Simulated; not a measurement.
**TiCl₃: density, localisation and related maps**

Input

```
crystal:
  lattice:
    - [6.2110569603, 0.0, 0.0]
    - [-3.1055284802, 5.378933112, 0.0]
    - [0.0, 0.0, 5.6512967695]
  atoms:
    - { symbol: Ti, position: [0.0, 0.0, 0.0], spin: 0.14 }
    - { symbol: Ti, position: [0.0, 0.0, 0.5], spin: 0.14 }
    - { symbol: Cl, position: [0.3127467264, 0.0, 0.25] }
    - { symbol: Cl, position: [0.3127467264, 0.3127467264, 0.75] }
    - { symbol: Cl, position: [0.0, 0.3127467264, 0.25] }
    - { symbol: Cl, position: [0.6872532736, 0.0, 0.75] }
    - { symbol: Cl, position: [0.6872532736, 0.6872532736, 0.25] }
    - { symbol: Cl, position: [0.0, 0.6872532736, 0.75] }
basis:
  ecutwfc: 420
kpoints:
  mp_grid: { grid: [6, 6, 8] }
hamiltonian:
  xc: pbe
  dispersion: d3bj
scf:
  occupations: { method: gaussian, width: 0.15 }
output:
  forces: true
  stress: true
  eigenvalues: true
  populations: true
  write_density: true
  write_potential: true
  elf: true
  volumetric_format: npy
magnetization:
  spin_polarized: true
```

Run with:

```sh
dft run input.yaml --threads 2 --pin off --max-ram 5120MiB --backend cpu --events-out ev --progress --plain --runs-dir out
```

Below, planes, directions and counts refer to the conventional cell (a = 6.21 Å, b = 6.21 Å, c = 5.65 Å, α = 90.00°, β = 90.00°, γ = 120.00°).

Space group P6₃/mcm; spin-polarised.

Method: DFT PBE+D3(BJ), scalar-relativistic, plane waves, PAW.

Core electrons are frozen (PAW), and the valence fields are smoothed inside the atomic spheres.

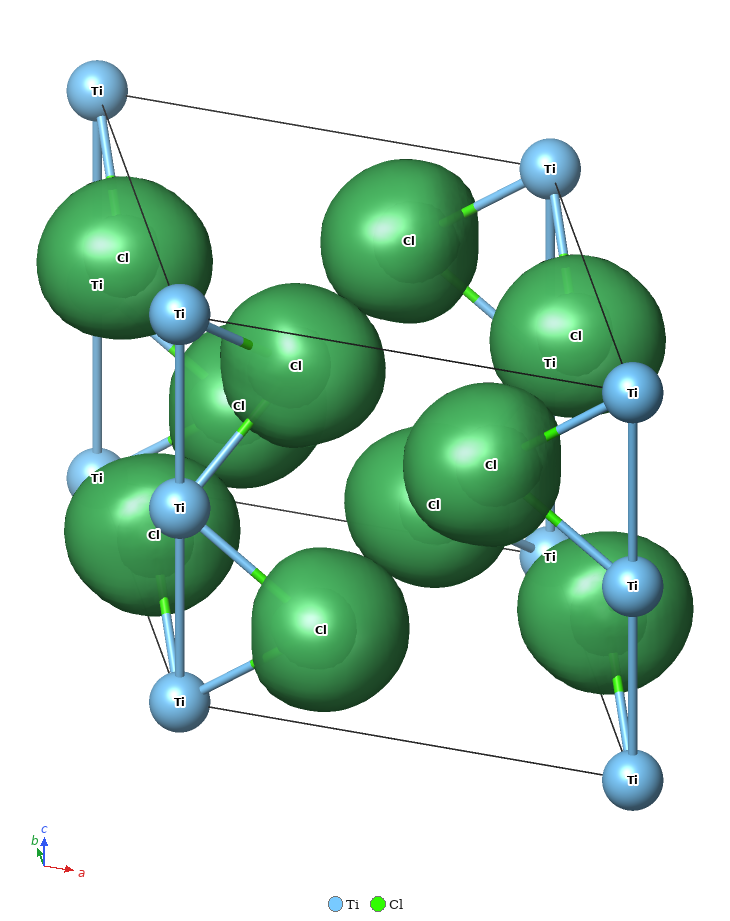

Figure 1. Isosurface of the electron localisation function at 0.8 (green), seen at an oblique angle. Only the valence region is drawn (cores and ρ < 0.01 e/Å³ removed). Sticks mark near contacts.

Question: Identify the bonds, lone pairs and shells in this picture.

Answer: The surface consists of six regions wrapped around Cl (the valence shell of each), counted in one cell of 8 atoms. Regions shared between cells count once. Along the contacts the grid gives the following. Ti–Cl (2.40 Å): the ELF peaks at about 0.85 in the valence shell of Cl, 0.8 Å from its nucleus, and is about 0.40 at the midpoint. Ti–Ti (2.83 Å): the ELF is about 0.30 at the midpoint.

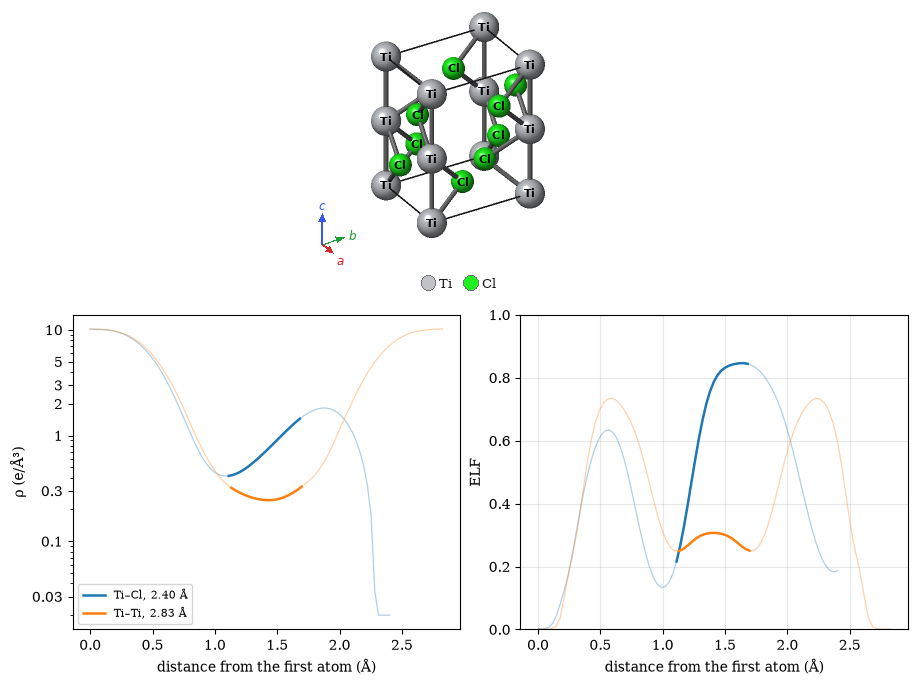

Figure 2. Valence charge density (pseudo) and electron localisation function along straight lines between neighbouring atoms. Thin, pale parts lie inside the atomic spheres. The structure is drawn too.

Question: Compare the contacts.

Answer: Ti–Cl (2.40 Å): ρ at the midpoint is about 0.45 e/Å³; the ELF peaks at about 0.85 in the valence shell of Cl, 0.8 Å from its nucleus, and is about 0.40 at the midpoint.
Ti–Ti (2.83 Å): ρ at the midpoint is about 0.25 e/Å³; the ELF is about 0.30 at the midpoint.

Question: Does the calculation give a band gap?

Answer: It is metallic or semimetallic at this level of theory: no gap opens; semilocal functionals without U, or without the true magnetic order, often close the gap of such compounds.

Cost: the PBE+D3(BJ) single point behind this (8 atoms in its input) took 65 s on 2 threads of AMD EPYC (Zen 3), with a peak memory of 0.75 GiB. The host was shared, and the program was a development build.
